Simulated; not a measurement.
# How phonons limit the conductivity of Lu

Lu in the hexagonal space group P6₃/mmc, a = 3.505 Å and c = 5.463 Å. Computed with PBE: phonons by linear response on 3 × 3 × 3 wavevectors and couplings interpolated to an 18 × 18 × 12 mesh, at the computed lattice constants.

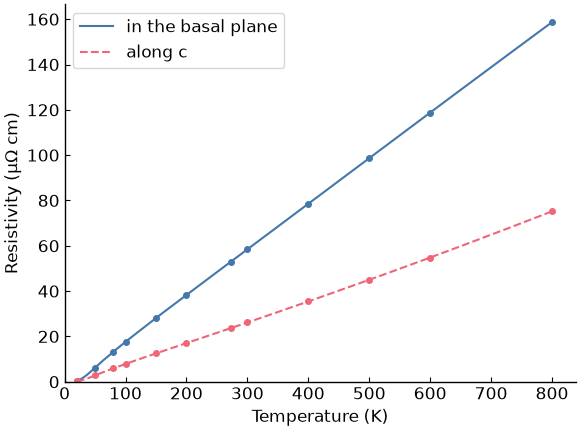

At 300 K scattering by phonons gives 58.4 μΩ cm in the basal plane and 26.1 μΩ cm along c. Above room temperature the resistivity in the basal plane rises as T to the power 1.02, in proportion to T, as the number of phonons does. Between 20 and 50 K the resistivity rises as T to the power 2.9: fewer phonons are excited, and those that are scatter electrons through small angles. Between the two finest meshes of electron states the mean over directions at 300 K still changes by 9 %. Impurities, defects and surfaces, which add to the resistivity of a real sample, are left out.

Cost of the run (DFPT phonons and electron-phonon coupling, PBE, Lu, 2 atoms, k-mesh 12×12×6, cutoff 420 eV, q-mesh 3×3×3, dense mesh 18×18×12): 8.2 min of wall time on 4 threads of Intel Xeon Platinum 8559C (Emerald Rapids), shared host.
